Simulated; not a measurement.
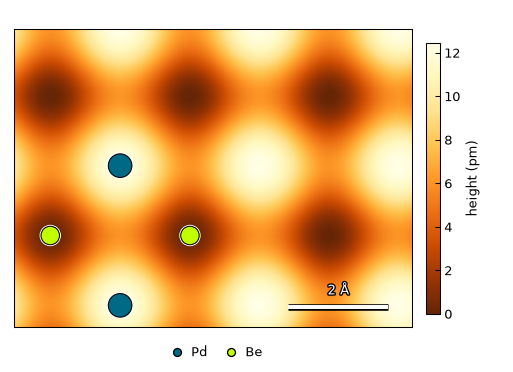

Constant-current image at a set point of 6.2 × 10⁻⁴ e/Å³ of BePd(100) (Pm-3m bulk, 9 atomic planes (those closer than 0.6 Å count as one), 11 Å, Pd-terminated, slab composition Pd5Be4), sample bias −2.00 V. The atoms seen from above are drawn over one corner (deeper ones smaller).

Model: Tersoff–Hamann, s-wave tip, no tip–sample forces. Bias windows are sharp sums over the levels of the k mesh.

The calculation used an electronic-structure code, DFT PBE, scalar-relativistic, plane waves, PAW. Cutoff 420 eV, 18 × 18 k-points, Gaussian smearing 0.1 eV, dipole correction. The slab is a cut without reconstruction beyond its cell, at the source's lattice constants, with its lower half held fixed and the rest relaxed. No spin polarisation. The run couldn't confirm all of its levels under its output density. The run warns that the functional's potential is rough in the thin density of the vacuum, where the tip is; weak contrasts and barriers may feel it.

Assign the bright and dark features to the surface structure.

The brightest spots lie over the top Pd atoms; the darkest points are over the Be atoms 1.3 Å below the top plane. The corrugation is 12 pm at a mean tip height of 3.0 Å.

Cost: of two timed runs behind this (inputs of 9 atoms), the shorter took 99 s of wall time and the longer 2 min, on one thread of Arm Neoverse V1. Of these: PBE relaxation, 99 s. Launch command: `dft run input.yaml --threads 1 --pin off --max-ram 2211MiB --backend cpu --events-out ev --progress --plain --runs-dir out`. The hosts were shared with other jobs. The program was a development build.
